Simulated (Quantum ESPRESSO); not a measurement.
# Neighbours in LaMg₂, shell by shell

LaMg₂ in the cubic space group Fd3̄m, with a = 8.564 Å. This is the relaxed structure, by LDA in Quantum ESPRESSO.

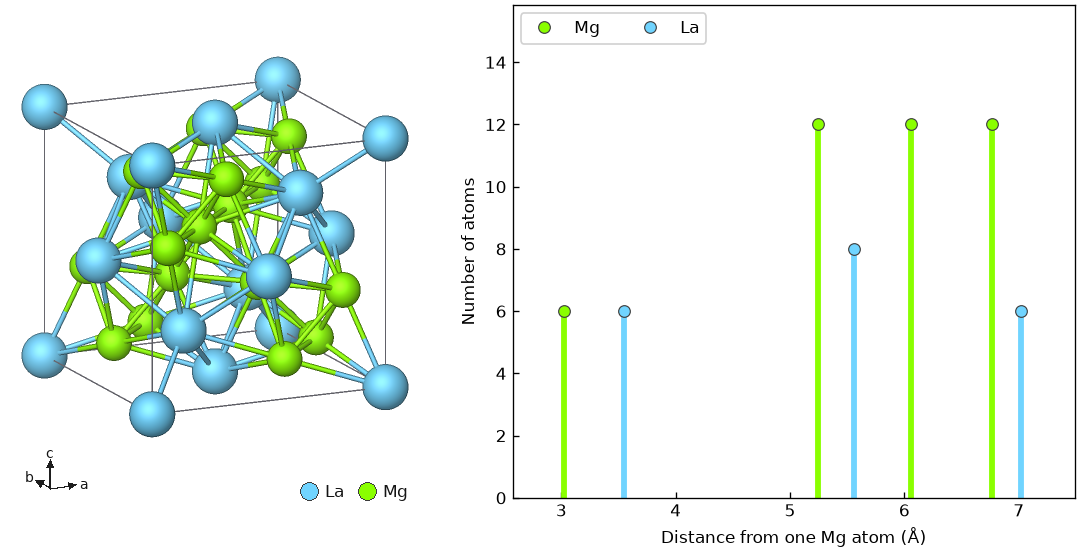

Counting outward from one Mg, the atoms come in shells: 6 Mg at 3.03 Å, 6 La at 3.55 Å, 12 Mg at 5.24 Å and 8 La at 5.56 Å. These are the distances at which a pair distribution function of the crystal peaks. The nearest atoms are Mg themselves.

```
distance (Å)  element  atoms
       3.028       Mg      6
       3.550       La      6
       5.244       Mg     12
       5.562       La      8
       6.055       Mg     12
       6.770       Mg     12
       7.019       La      6
```

Cost of the run (Quantum ESPRESSO's pw.x, cell relaxation, LDA, LaMg2, 6 atoms, k-mesh 6×6×6, cutoff 612.3 eV): 4.4 min of wall time on 4 MPI ranks of Arm Neoverse V2, shared host.

[This study's Quantum ESPRESSO runs used version 7.5.]
